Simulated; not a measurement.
# Ni3Se4 (Wilkmanite): relaxation and properties

The task, for Ni3Se4 (Wilkmanite): relax cell and atoms and see whether it has a gap, which orbitals make up the states near it and how charge is shared.

Method: DFT PBE, scalar-relativistic, plane waves, PAW.

## Step 1: The structure to begin with

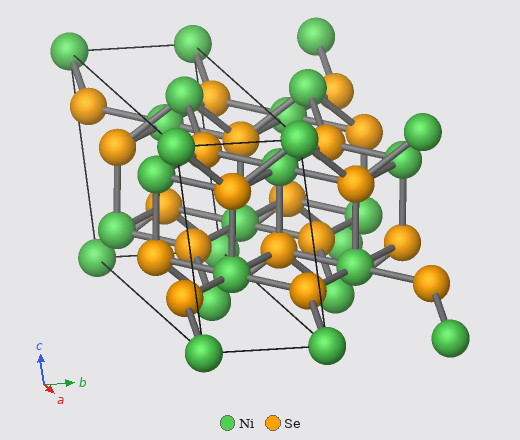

The starting structure, seen slightly off an axis (nickel green, selenium orange). 1×2×1 cells are drawn. Atoms on the faces are drawn again on the opposite ones. The cell drawn here is the conventional one.

As a file:

```cif
data_structure
_symmetry_space_group_name_H-M 'P 1'
_symmetry_Int_Tables_number 1
_cell_length_a 6.3368
_cell_length_b 6.3368
_cell_length_c 6.1903
_cell_angle_alpha 119.196
_cell_angle_beta 119.196
_cell_angle_gamma 33.316
_cell_volume 117.51
loop_
_atom_site_label
_atom_site_type_symbol
_atom_site_fract_x
_atom_site_fract_y
_atom_site_fract_z
_atom_site_occupancy
Ni1 Ni 0.00000 0.00000 0.00000 1
Ni2 Ni 0.75000 0.75000 0.75000 1
Ni3 Ni 0.25000 0.25000 0.25000 1
Se1 Se 0.87533 0.87533 0.20866 1
Se2 Se 0.12467 0.12467 0.79134 1
Se3 Se 0.37533 0.37533 0.70866 1
Se4 Se 0.62467 0.62467 0.29134 1
```

Source of the structure: the Crystallography Open Database.

## Step 2: A first look at the start

File input.yaml:

```yaml
crystal:
  lattice:
    - [6.070891018, -1.8165, 0.0]
    - [6.070891018, 1.8165, 0.0]
    - [-3.1519490422, 0.0, 5.3277952984]
  atoms:
    - { symbol: Ni, position: [0.0, 0.0, 0.0], spin: 2.0 }
    - { symbol: Ni, position: [0.75, 0.75, 0.75], spin: 2.0 }
    - { symbol: Ni, position: [0.25, 0.25, 0.25], spin: 2.0 }
    - { symbol: Se, position: [0.87533, 0.87533, 0.20866] }
    - { symbol: Se, position: [0.12467, 0.12467, 0.79134] }
    - { symbol: Se, position: [0.37533, 0.37533, 0.70866] }
    - { symbol: Se, position: [0.62467, 0.62467, 0.29134] }
basis:
  ecutwfc: 420
kpoints:
  mp_grid: { grid: [6, 6, 4] }
hamiltonian:
  xc: pbe
scf:
  occupations: { method: gaussian, width: 0.1 }
  lower_state_search: "off"
output:
  forces: true
  stress: true
  eigenvalues: true
  populations: true
magnetization:
  spin_polarized: true
```

Run with:

```console
dft run input.yaml --threads 8 --pin off --max-ram 22528MiB --backend cpu --events-out ev --progress --plain --runs-dir out
```

Log, shortened:

```text
[...]
SCF converged after 22 iterations
Magnetization: -0.0000 μB (59.0000 up, 59.0000 down)
Absolute magnetization: 0.0000 μB (∫|ρ↑−ρ↓|, with the PAW one-centre terms)
Spin contamination: 0.0000 ħ² per cell (⟨S²⟩ above its minimum at these occupations)
[...]
Free energy (F): -39397.239808 eV
[...]
E sigma→0 (E₀):  -39397.229031 eV
Entropy (-TS):   -0.021553 eV (-3.079 meV/atom)
Fermi energy:    12.827129 eV
[...]
--- Forces (eV/Å), atoms counted from 1 ---
  atom   1  Ni     0.00000000     0.00000000     0.00000000
  atom   2  Ni    -0.82150541    -0.00000000     0.33615766
  atom   3  Ni     0.82150541     0.00000000    -0.33615766
  atom   4  Se    -0.47014088     0.00000000     0.21451515
  atom   5  Se     0.47014088    -0.00000000    -0.21451515
  atom   6  Se    -0.24406744    -0.00000000    -0.46327156
  atom   7  Se     0.24406744     0.00000000     0.46327156
[...]
--- Stress (GPa, compression-positive) ---
        0.003099      -0.000000      -0.230222
       -0.000000       1.707097       0.000000
       -0.230222       0.000000       1.209321
  P = ⅓ Tr σ = 0.9732 GPa (9.732 kbar)
--- Band table (eV; the first three rows and the last of 94) ---
[...]
--- Löwdin populations: 7 sites ---
  site symbol       q [e]    m [muB]
     0     Ni     17.4549    -0.0000
     1     Ni     17.4180    -0.0000
     2     Ni     17.4180    -0.0000
     3     Se     16.2465     0.0000
     4     Se     16.2465     0.0000
     5     Se     16.2876    -0.0000
     6     Se     16.2876    -0.0000
  spilling = 0.005432 (of n_electrons = 118.000000)
```

Wall time 65 s (8 threads of an x86-64 CPU, shared host); peak memory 1.1 GiB.

Per atom:

```
atom  Löwdin electrons
 Ni1             17.45
 Ni2             17.42
 Ni3             17.42
 Se4             16.25
 Se5             16.25
 Se6             16.29
 Se7             16.29
```

The Löwdin counts miss 0.64 of the 118 electrons, which the atomic orbitals do not span, so they are no charges.

Read-out: pressure 1.0 GPa, largest force 0.89 eV/Å, gap on this mesh none (metal). With stress or forces this large, a rough relaxation on a coarse mesh goes ahead of the careful one.

(Continued in part 2 of 4.)
